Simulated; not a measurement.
# Sr (Fm-3m): coupling and resistivity by level of theory, part 2 of 4

Each step names its level of theory.

So far. Step 4 (Coupling and resistivity: LDA at its own relaxed cell): No band crosses the Fermi level on this mesh, so there is nothing to scatter: at this level the crystal is a semimetal or has a gap. Step 5 (Tight relaxation (PBEsol, PAW)): The largest force is now zero by symmetry and the largest stress component 0.0017 GPa, small enough for phonons.

### 6. Resistivity: PBEsol at its own relaxed cell

Level of this step: DFT PBEsol, scalar-relativistic, plane waves, PAW; PAW set soft_1.

The functional sets the lattice constant, the bands and the force constants.

input.yaml

```yaml
crystal:
  lattice:
    - [0.0, 2.9586581418, 2.9586581418]
    - [2.9586581418, 0.0, 2.9586581418]
    - [2.9586581418, 2.9586581418, 0.0]
  atoms:
    - { symbol: Sr, position: [0.0, 0.0, 0.0] }
kpoints:
  mp_grid: { grid: [12, 12, 12] }
hamiltonian:
  xc: pbesol
  pseudopotentials: { kind: paw, paw: { folder: soft_1 }, xc_functional: pbe }
scf:
  occupations: { method: methfessel_paxton, width: 0.2 }
output:
  eigenvalues: true
phonons:
  method: dfpt
  qmesh: [4, 4, 4]
  temperatures: { t_max: 1000, t_step: 50 }
  qpath:
    path:
      - [[0.0, 0.0, 0.0], [0.5, 0.0, 0.5], [0.625, 0.25, 0.625]]
      - [[0.375, 0.375, 0.75], [0.0, 0.0, 0.0], [0.5, 0.5, 0.5], [0.5, 0.25, 0.75], [0.5, 0.0, 0.5]]
    npoints: 6
  electrical_resistivity:
    mesh: [16, 16, 16]
    temperatures: [20.0, 50.0, 80.0, 100.0, 150.0, 200.0, 273.0, 300.0, 400.0, 500.0, 600.0, 800.0]
  superconductivity: { mesh: [16, 16, 16], eliashberg_equations: false }
```

Run with:

```sh
dft run input.yaml --threads 16 --pin off --max-ram 92160MiB --backend cuda --events-out ev --progress --plain --runs-dir out --max-vram 78GiB
```

Numbers of over 12 decimals in the logs are rounded to 6 here.

The log of the run:

```text
[...]
Crystal: 1 atoms, lattice volume = 51.798 Å³
Basis set: ecut = 420 eV, 965 PW (Γ), exchange–correlation on 60×60×60 points (8 copies of the dense FFT grid, shifted against one another)
Bands: 9, of which v1, the nominal top of the filled ones, is band 5 counted from 1 (4 counted from 0)
Symmetry: 48 space group operations
k-points: 72 of 1728
[...]
SCF iter   1: F=—  HF=-3492.229636 eV  |F-HF|=—  |Δ(HF+E_count)|=         —  Δρ=4.97e-3  dr2=1.82e-2  ethr=3.10e-3  ⟨swp⟩=6.2  Hψ=5720  notcnv=0
[...]
SCF iter   2: F=—  HF=-3492.231453 eV  |F-HF|=—  |Δ(HF+E_count)|=   1.82e-3  S|Δr|=    0.00e0  Δρ=3.37e-3  dr2=9.62e-3  ethr=1.82e-4  ⟨swp⟩=1.1  Hψ=1231  notcnv=0
[...]
SCF iter   8: F=-3492.231718 eV  HF=-3492.231718 eV  |F-HF|=9.09e-13  |Δ(HF+E_count)|=  1.96e-11  S|Δr|=    0.00e0  Δρ=6.41e-8  dr2=1.89e-12  ethr=1.00e-12  ⟨swp⟩=8.6  Hψ=5472  notcnv=0
SCF 1 converged in 8 iterations: F = -3492.231718 eV  dr2 = 1.89e-12
[...]
NSCF: frozen V_eff on 72 k-points, pencils in batches of 32, up to order 36
[...]
NSCF: frozen V_eff on 72 k-points
[...]
DFPT response loops at q = (0, 0, 0) (fractional): preconditioner auto → Kerker (q_TF=auto, 2.074 Å⁻¹) (partly filled bands, converged f_vac=0.000); β = 1.00, the filter's whole step (`scf.mixing.beta` (0.50) is not read by the response loops under this deck's `scf.mixing.preconditioner`; to damp them name `kerker` or `kerker_dos`, under which they read `scf.mixing.beta`, and type it under 1.00, their step now; both keys bind the ground state too); Anderson in place of MSR1; while a model of the screening serves, it and β = 1 on shorter waves in the place of filter and β
[...]
SCF iter   1: F=—  HF=-3492.229636 eV  |F-HF|=—  |Δ(HF+E_count)|=         —  Δρ=4.97e-3  dr2=1.82e-2  ethr=3.10e-3  ⟨swp⟩=6.2  Hψ=5720  notcnv=0
[...]
SCF iter   4: F=—  HF=-3492.231678 eV  |F-HF|=—  |Δ(HF+E_count)|=   9.64e-5  S|Δr|=    0.00e0  Δρ=2.11e-4  dr2=1.32e-5  ethr=4.48e-6  ⟨swp⟩=2.5  Hψ=1005  notcnv=0
[...]
SCF 2 converged in 8 iterations: F = -3492.231718 eV  dr2 = 1.77e-12
[...]
SCF converged after 8 iterations
[...]
the resistivity is that of a variational response, whose dependence on the energy is improved iteratively
  at the Fermi level of each mesh (of a tensor a third of its trace):
           mesh   spin    states/(eV spin)  plasma energy (eV)         λ      λ_tr    ħω_log (meV)
       16×16×16                     5.1330              2.1115    0.8663    0.9301           9.238
          8×8×8                    10.0513              2.5784    2.5969    2.3367          10.589
          4×4×4                    74.4553              2.6997   20.3394   16.1239          10.794
  resistivity on the deck's mesh, µΩ·cm:
     T (K)       trace/3  mesh converged            xx            yy            zz    lowest order   relaxation time
     20.00     5.0737e-1              no     5.0737e-1     5.0737e-1     5.0737e-1       8.0888e-1         4.8975e-1
     50.00      3.8384e0              no      3.8384e0      3.8384e0      3.8384e0        4.5710e0          3.6717e0
     80.00      7.3207e0             yes      7.3207e0      7.3207e0      7.3207e0        8.1700e0          7.0261e0
    100.00      9.3386e0              no      9.3386e0      9.3387e0      9.3386e0        1.0349e1          8.9653e0
    150.00      1.3856e1              no      1.3856e1      1.3856e1      1.3856e1        1.5386e1          1.3303e1
    200.00      1.7843e1              no      1.7843e1      1.7843e1      1.7843e1        2.0166e1          1.7142e1
    273.00      2.2910e1              no      2.2910e1      2.2910e1      2.2910e1        2.7076e1          2.2065e1
    300.00      2.4605e1              no      2.4605e1      2.4605e1      2.4605e1        2.9634e1          2.3726e1
    400.00      3.0101e1              no      3.0101e1      3.0101e1      3.0101e1        3.9021e1          2.9170e1
    500.00      3.4689e1              no      3.4689e1      3.4689e1      3.4689e1        4.8215e1          3.3776e1
    600.00      3.8577e1              no      3.8577e1      3.8577e1      3.8577e1        5.7065e1          3.7707e1
    800.00      4.5090e1              no      4.5090e1      4.5090e1      4.5090e1        7.4073e1          4.4291e1
  mean free path at 20 K (of a tensor a third of its trace): 1129 nm by what each carries, 765 by the Fermi surface alone
  Hall coefficient in a weak field at 20 K (a third of the trace): -1.970e-8 m³/C (how far it moves between the two finest meshes is not known); by each state's relaxation time: -1.995e-8 m³/C; by a constant relaxation time: -1.919e-8 m³/C
[...]
the resistivity times a path that all electrons share, by the Fermi surface of the deck's mesh alone (a third of the trace): 3.883e-15 Ω·m²
  not converged in the mesh (λ; λ_tr; the resistivity at 20 K by 10.34 %; the resistivity at 50 K by 2.65 %; the resistivity at 100 K by 6.92 %; the resistivity at 150 K by 17.22 %; the resistivity at 200 K by 23.36 %; the resistivity at 273 K by 28.66 %; the resistivity at 300 K by 29.41 %; the resistivity at 400 K by 30.42 %; the resistivity at 500 K by 29.83 %; the resistivity at 600 K by 28.30 %; the resistivity  [...]
  vibrations of 64 cells: unjudged by the run; compare a larger repeat
  the changes of the potential over all sites missed a rigid shift's by 0.00 % (the site terms' by 0.00 %)
  at the force constants' own smearing the fine mesh and the k-points of their solves give squared frequencies that differ by 0.6 % of the larger at the most, at (0, 0, 0.25)
--- Superconductivity: potentials and phonons of a 4×4×4 supercell ---
  pairing by harmonic phonons, in the closed forms alone; spin fluctuations are left out, and so is spin–orbit coupling
           mesh         λ    ħω_log (meV)  μ* declared at (meV)
       16×16×16    0.8663           9.238               10.034
          8×8×8    2.5969          10.589               10.710
          4×4×4   20.3394          10.794               10.804
  λ by the species' shares of the modes' patterns: Sr 0.8663
  transition temperature on the deck's mesh (K), isotropic and anisotropic, restricted to the Fermi surface (FSR) and over the full bandwidth (FBW), and the last with the density of states resolved in a narrower window:
        μ*   McMillan   Allen–Dynes      iso. FSR      iso. FBW    aniso. FSR    aniso. FBW  narrow window
      0.08      6.561         6.901             -             -             -             -              -
      0.10      5.862         6.139             -             -             -             -              -
      0.12      5.185         5.410             -             -             -             -              -
      0.13      4.855         5.058             -             -             -             -              -
      0.14      4.533         4.714             -             -             -             -              -
      0.16      3.910         4.055             -             -             -             -              -
      0.20      2.771         2.861             -             -             -             -              -
  not judged without the Eliashberg equations: between neighbouring meshes, the two finest first, λ moves by 199.77 % and 683.22 %
  vibrations of 64 cells: unjudged by the run; compare a larger repeat
[...]
```

Wall time 15 s (1 × NVIDIA GB200 with 16 threads of Arm Neoverse V2, shared host); peak memory 3 GiB; 1.8 min of CPU time.

This step gave:

```yaml
zero_point_energy: 0.01329 eV/cell
share_of_imaginary_modes_in_the_plain_interpolation_between_solved_wavevectors: 0
highest_frequency_solved_or_plainly_interpolated: 108.7 cm⁻¹
debye_temperature_second_moment: 138 K
resistivity_at_300_k: 24.6 μΩ cm
coupling_constant_lambda: 0.8663
density_of_states_at_the_fermi_level: 5.133 states/eV a spin and cell
log_mean_phonon_energy_omega_log: 9.238 meV
transport_coupling_constant_lambda_tr: 0.9301, 0.9301, 0.9301 (xx, yy, zz)
drude_plasma_energy: 2.112, 2.112, 2.112 eV (xx, yy, zz)
resistivity_times_mean_free_path: 38.83, 38.83, 38.83 × 10⁻¹⁶ Ω m² (xx, yy, zz)
second_moment_phonon_energy_omega: 10.03 meV
coupling_lambda_by_branch: 0.0577, 0.193, 0.616 (branches by rank of frequency)
```

Solved on the 4×4×4 mesh alone; all other wavevectors are interpolated. The phonon branches at the labelled points (cm⁻¹):

```tsv
point	branch 1	branch 2	branch 3
Γ	0	0	0
X	80	80	109
U	70	86	101
jump to K	70	86	101
Γ	0	0	0
L	50	50	99
W	69	96	96
X	80	80	109
```

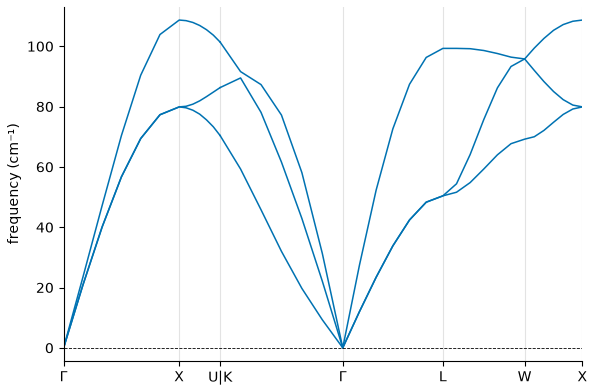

Phonon branches along the path.

The Eliashberg function α²F has structure finer than the step of the table below, so its rows give means over 0.5 meV, whole bins alone (the curve runs from 0.053 to 13.4 meV). Peaks (meV: height): α²F 10.80: 1.63, 11.12: 1.82, 12.17: 3.44; α²F tr 7.96: 0.718, 12.17: 2.61.

The Eliashberg function α²F by phonon energy; means over each step:

```tsv
phonon energy (meV)	α²F	α²F tr
0.5	3.0e-5	3.7e-4
1.0	7.8e-4	0.00562
1.5	0.00353	0.0185
2.0	0.00529	0.0288
2.5	0.00697	0.0407
3.0	0.0103	0.0504
3.5	0.0181	0.0631
4.0	0.0374	0.0689
4.5	0.0881	0.0760
5.0	0.102	0.0841
5.5	0.103	0.0990
6.0	0.114	0.137
6.5	0.138	0.238
7.0	0.155	0.364
7.5	0.181	0.541
8.0	0.263	0.683
8.5	0.291	0.550
9.0	0.321	0.445
9.5	0.374	0.337
10.0	0.499	0.346
10.5	0.780	0.427
11.0	1.56	0.529
11.5	1.21	0.781
12.0	2.02	1.49
12.5	0.153	0.381
13.0	0.0148	0.141
```

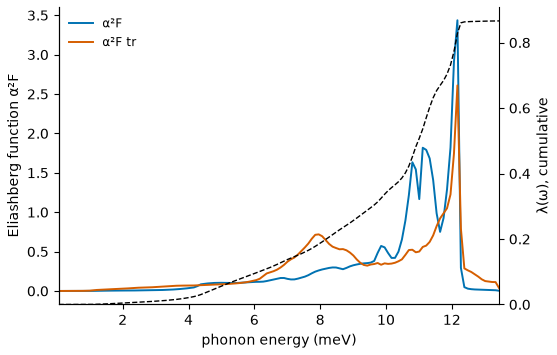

Eliashberg function α²F against phonon energy. The dashed line is the running λ.

Phonon-limited, linearised Boltzmann equation on a 16x16x16 mesh. The resistivity, along x by temperature:

```tsv
temperature (K)	resistivity, along x (μΩ cm)
20	0.507
50	3.84
80	7.32
100	9.34
150	13.9
200	17.8
273	22.9
300	24.6
400	30.1
500	34.7
600	38.6
800	45.1
```

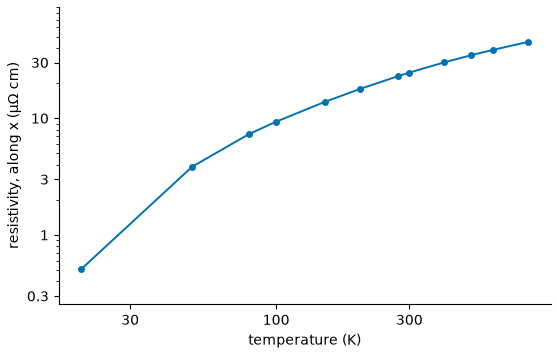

Resistivity, along x against temperature.

Resistivity, by row:

```tsv
T (K)	ρ_xx (μΩ cm)	ρ_yy	ρ_zz	ρ by Ziman's lowest order, mean	ρ by relaxation times, mean	within 2 % of the coarser mesh
20	0.5074	0.5074	0.5074	0.8089	0.4898	no
50	3.838	3.838	3.838	4.571	3.672	no
80	7.321	7.321	7.321	8.17	7.026	yes
100	9.339	9.339	9.339	10.35	8.965	no
150	13.86	13.86	13.86	15.39	13.3	no
200	17.84	17.84	17.84	20.17	17.14	no
273	22.91	22.91	22.91	27.08	22.07	no
300	24.6	24.6	24.6	29.63	23.73	no
400	30.1	30.1	30.1	39.02	29.17	no
500	34.69	34.69	34.69	48.22	33.78	no
600	38.58	38.58	38.58	57.07	37.71	no
800	45.09	45.09	45.09	74.07	44.29	no
```

Some points of the scattering mesh along the symmetry lines, up to three branches each (those of largest λ), at most 39 rows; the frequencies are those of the scattering step, which can differ from the solved and plainly interpolated ones; single rows converge slowly. Mode couplings:

```tsv
q1	q2	q3	branch	ħω (meV)	λ_q	half width (meV)
0.0625	0	0.0625	1	1.82	0.15	0.00801
0.0625	0	0.0625	2	1.82	0.15	0.00801
0.0625	0	0.0625	3	2.1	0.625	0.0442
0.1875	0	0.1875	1	5.51	0.00855	0.00419
0.1875	0	0.1875	2	5.51	0.00855	0.00419
0.1875	0	0.1875	3	6.53	0.0504	0.0346
0.25	0	0.25	1	7.02	0.00164	0.00131
0.25	0	0.25	2	7.02	0.00164	0.00131
0.25	0	0.25	3	8.73	0.00938	0.0115
0.375	0	0.375	1	9.15	0.00149	0.00201
0.375	0	0.375	2	9.15	0.00149	0.00201
0.375	0	0.375	3	12.16	0.00426	0.0102
0.5	0	0.5	1	9.91	0.0317	0.0502
0.5	0	0.5	2	9.91	0.0317	0.0502
0.5	0	0.5	3	13.49	0.0249	0.0731
0.5625	0.125	0.5625	1	9.56	0.00169	0.00249
0.5625	0.125	0.5625	2	10.18	0.00263	0.00439
0.5625	0.125	0.5625	3	13.26	0.00267	0.00758
0.375	0.375	0.75	1	8.62	0.0493	0.059
0.375	0.375	0.75	2	10.67	1.25	2.3
0.375	0.375	0.75	3	12.55	0.00362	0.00921
0.3125	0.3125	0.625	1	7.26	0.014	0.0119
0.3125	0.3125	0.625	2	10.95	23.2	44.9
0.3125	0.3125	0.625	3	11.34	0.00293	0.00607
0.1875	0.1875	0.375	1	4.06	0.0248	0.00659
0.1875	0.1875	0.375	2	7.67	0.00254	0.00241
0.1875	0.1875	0.375	3	9.62	29.5	44
0.0625	0.0625	0.125	1	1.21	0.724	0.017
0.0625	0.0625	0.125	2	2.66	0.0567	0.00647
0.0625	0.0625	0.125	3	3.77	0.706	0.162
0.0625	0.0625	0.0625	1	1.07	0.417	0.00768
0.0625	0.0625	0.0625	2	1.07	0.417	0.00768
0.0625	0.0625	0.0625	3	2.46	0.445	0.0433
0.1875	0.1875	0.1875	1	3.19	0.0685	0.0112
0.1875	0.1875	0.1875	2	3.19	0.0685	0.0112
0.1875	0.1875	0.1875	3	7.19	0.12	0.1
0.3125	0.3125	0.3125	1	5.03	0.0148	0.00603
0.3125	0.3125	0.3125	2	5.03	0.0148	0.00603
0.3125	0.3125	0.3125	3	10.48	0.143	0.254
```

Largest shares of lambda; single rows converge slowly. Strongest modes:

```tsv
q1	q2	q3	star	branch	ħω (meV)	λ_q	half width (meV)
0.125	0.3125	-0.1875	24	3	11.19	23.49	47.41
0.0625	0.1875	-0.5	48	3	12	9.651	22.4
0	0.1875	-0.1875	12	3	9.622	29.47	44
0	0.3125	-0.3125	12	2	10.95	23.23	44.93
0	0.0625	-0.3125	24	3	10.89	10.79	20.61
0	0.125	0.125	6	3	4.256	42.69	12.47
0	0.1875	-0.4375	24	3	12.2	9.035	21.69
0.0625	0.1875	-0.5	48	2	8.05	3.412	3.565
```

300 K. Table of cumulative share of the conductivity, along x by mean free path:

```tsv
mean free path (nm)	cumulative share of the conductivity, along x
2.00	0.00231
2.51	0.00650
3.55	0.0118
4.47	0.0180
6.31	0.0357
7.94	0.0653
10	0.154
14.1	0.404
17.8	0.570
22.4	0.707
31.6	0.840
39.8	0.928
56.2	0.991
70.8	0.999
```

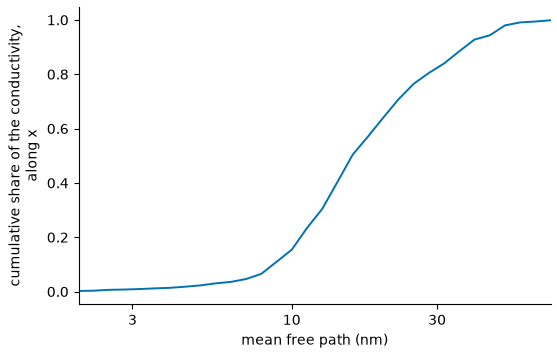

Cumulative share of the conductivity, along x against mean free path.

Where the two columns agree, one orientation was run: walls normal to x, wires along x. Films and wires:

```tsv
width (nm)	shape	ρ (μΩ cm)	ρ, highest of the orientations run	change from the coarser mesh (%)
3	film	80.6	80.6	16
3	square wire	182	182	3.9
5	film	61.6	61.6	16
5	square wire	120	120	3.8
8	film	49.4	49.4	16
8	square wire	84.5	84.5	4.3
13	film	40.7	40.7	17
13	square wire	61.4	61.4	5.8
20	film	35.3	35.3	18
20	square wire	48.3	48.3	8.1
40	film	30	30	21
40	square wire	36.1	36.1	14
100	film	26.7	26.7	25
100	square wire	28.9	28.9	21
```

Resistivity by mesh:

```tsv
mesh	T (K)	mean rho (μΩ cm)
16x16x16	20	0.5074
16x16x16	300	24.6
16x16x16	800	45.09
8x8x8	20	0.4549
8x8x8	300	17.37
8x8x8	800	34.19
4x4x4	20	0.1744
4x4x4	300	17.63
4x4x4	800	43.66
```

Phonopy on the run's constants, 17x17x17 mesh, Gaussian sigma 2.0 cm⁻¹. The modes, Sr by wavenumber; read off at these points:

```tsv
wavenumber (cm⁻¹)	modes, Sr (1/cm⁻¹/cell)
-10.0	0
0.0	1.2e-4
10.0	9.8e-4
20.0	0.00439
30.0	0.0105
40.0	0.0167
50.0	0.0368
60.0	0.0476
66.1	0.0541
70.0	0.0491
80.0	0.0425
90.0	0.0401
97.6	0.0705
100.0	0.0548
110.0	0.00178
120.0	0
```

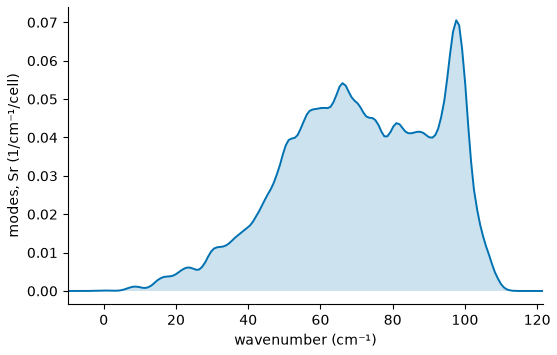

Modes, Sr against wavenumber.

By its own test the run is not converged in the mesh. λ = 0.866 and 24.6 μΩ cm at 300 K. The run's own test puts 29 % between its two finest meshes on the component of the resistivity at 300 K that moves most, so it is not converged. By the run's own test λ moves by 200 % between its two finest scattering meshes.

### 7. Electron–phonon run: the database cell, unrelaxed

The base functional is run at the starting cell, unrelaxed, so that the lattice constant is the database's and not the functional's.

This step: DFT PBE, scalar-relativistic, plane waves, PAW; PAW set soft_1.

input.yaml, the sections that differ from step 6:

```yaml
crystal:
  lattice:
    - [0.0, 3.04235, 3.04235]
    - [3.04235, 0.0, 3.04235]
    - [3.04235, 3.04235, 0.0]
  atoms:
    - { symbol: Sr, position: [0.0, 0.0, 0.0] }
hamiltonian:
  xc: pbe
  pseudopotentials: { kind: paw, paw: { folder: soft_1 } }
# kpoints, scf, output, phonons: as in step 6
```

The log of the run:

```text
[...]
Crystal: 1 atoms, lattice volume = 56.319 Å³
Basis set: ecut = 420 eV, 1067 PW (Γ), exchange–correlation on 60×60×60 points (8 copies of the dense FFT grid, shifted against one another)
Bands: 9, of which v1, the nominal top of the filled ones, is band 5 counted from 1 (4 counted from 0)
Symmetry: 48 space group operations
k-points: 72 of 1728
[...]
SCF iter   1: F=—  HF=-3544.232476 eV  |F-HF|=—  |Δ(HF+E_count)|=         —  Δρ=5.11e-3  dr2=1.83e-2  ethr=3.10e-3  ⟨swp⟩=6.3  Hψ=5817  notcnv=0
[...]
SCF iter   2: F=—  HF=-3544.237194 eV  |F-HF|=—  |Δ(HF+E_count)|=   4.72e-3  S|Δr|=    0.00e0  Δρ=3.48e-3  dr2=1.01e-2  ethr=1.83e-4  ⟨swp⟩=1.1  Hψ=1232  notcnv=0
[...]
SCF iter   8: F=-3544.239757 eV  HF=-3544.239757 eV  |F-HF|=3.64e-12  |Δ(HF+E_count)|=  5.55e-11  S|Δr|=    0.00e0  Δρ=7.77e-8  dr2=3.60e-12  ethr=1.00e-12  ⟨swp⟩=9.0  Hψ=5598  notcnv=0
SCF 1 converged in 8 iterations: F = -3544.239757 eV  dr2 = 3.60e-12
[...]
SCF iter   1: F=—  HF=-3544.232476 eV  |F-HF|=—  |Δ(HF+E_count)|=         —  Δρ=5.11e-3  dr2=1.83e-2  ethr=3.10e-3  ⟨swp⟩=6.3  Hψ=5817  notcnv=0
[...]
SCF iter   4: F=—  HF=-3544.239767 eV  |F-HF|=—  |Δ(HF+E_count)|=   4.88e-5  S|Δr|=    0.00e0  Δρ=2.13e-4  dr2=1.97e-5  ethr=6.31e-6  ⟨swp⟩=2.6  Hψ=989  notcnv=0
[...]
SCF 2 converged in 8 iterations: F = -3544.239757 eV  dr2 = 3.51e-12
[...]
SCF converged after 8 iterations
[...]
800.00      3.6242e1              no      3.6242e1      3.6242e1      3.6242e1        5.2899e1          3.6403e1
[...]
vibrations of 64 cells: unjudged by the run; compare a larger repeat
[...]
--- Superconductivity: potentials and phonons of a 4×4×4 supercell ---
[...]
mesh         λ    ħω_log (meV)  μ* declared at (meV)
       16×16×16    0.1359           6.199                7.943
          8×8×8    1.0171           8.760                9.318
          4×4×4    0.0696           7.397                7.959
  λ by the species' shares of the modes' patterns: Sr 0.1359
[...]
0.08      0.000         0.000             -             -             -             -              -
      0.10      0.000         0.000             -             -             -             -              -
      0.12      0.000         0.000             -             -             -             -              -
      0.13          -             -             -             -             -             -              -
      0.14          -             -             -             -             -             -              -
      0.16          -             -             -             -             -             -              -
      0.20          -             -             -             -             -             -              -
[...]
vibrations of 64 cells: unjudged by the run; compare a larger repeat
[...]
```

It took 17 s on 1 × NVIDIA GB200 with 16 threads; peak memory 3 GiB.

Numbers from this step:

```yaml
volume_per_atom: 56.32 Å³/atom
zero_point_energy: 0.01234 eV/cell
highest_frequency_solved_or_plainly_interpolated: 98.34 cm⁻¹
debye_temperature_second_moment: 128 K
resistivity_at_300_k: 19.99 μΩ cm
coupling_constant_lambda: 0.1359
density_of_states_at_the_fermi_level: 0.8913 states/eV a spin and cell
log_mean_phonon_energy_omega_log: 6.199 meV
transport_coupling_constant_lambda_tr: 0.1606, 0.1606, 0.1606 (xx, yy, zz)
drude_plasma_energy: 2.684, 2.684, 2.684 eV (xx, yy, zz)
resistivity_times_mean_free_path: 23.75, 23.75, 23.75 × 10⁻¹⁶ Ω m² (xx, yy, zz)
second_moment_phonon_energy_omega: 7.943 meV
coupling_lambda_by_branch: 0.0499, 0.0212, 0.0647 (branches by rank of frequency)
```

Resistivity, by row:

```tsv
T (K)	ρ_xx (μΩ cm)	ρ_yy	ρ_zz	ρ by Ziman's lowest order, mean	ρ by relaxation times, mean	within 2 % of the coarser mesh
20	0.5574	0.5574	0.5574	0.8342	0.5437	no
50	3.901	3.901	3.901	4.408	3.771	no
80	7.028	7.028	7.028	7.729	6.811	no
100	8.766	8.766	8.766	9.7	8.496	no
150	12.38	12.38	12.38	14.09	12.01	no
200	15.3	15.3	15.3	18	14.88	no
273	18.84	18.84	18.84	23.13	18.42	no
300	19.99	19.99	19.99	24.89	19.58	no
400	23.84	23.84	23.84	30.99	23.53	no
500	27.23	27.23	27.23	36.62	27.04	no
600	30.37	30.37	30.37	42.08	30.3	no
800	36.24	36.24	36.24	52.9	36.4	no
```

By its own test the run is not converged in the mesh. λ = 0.136 and 20.0 μΩ cm at 300 K. This session holds no earlier run at the same level of theory and cell to set it against. The run's own test puts 28 % between its two finest meshes on the component of the resistivity at 300 K that moves most, so it is not converged. By the run's own test λ moves by 649 % between its two finest scattering meshes.

(Part 2 of 4 ends here.)

[Logs are printed without paths, hosts, clocks, repeated set-up lines and the standing remarks that a program may print on its own settings, such as how far it seeks lower states.]

[Hosts, paths, dates, database ids (printed as entryN), source tags and the programs' standing remarks are cut or masked in the printed files.]
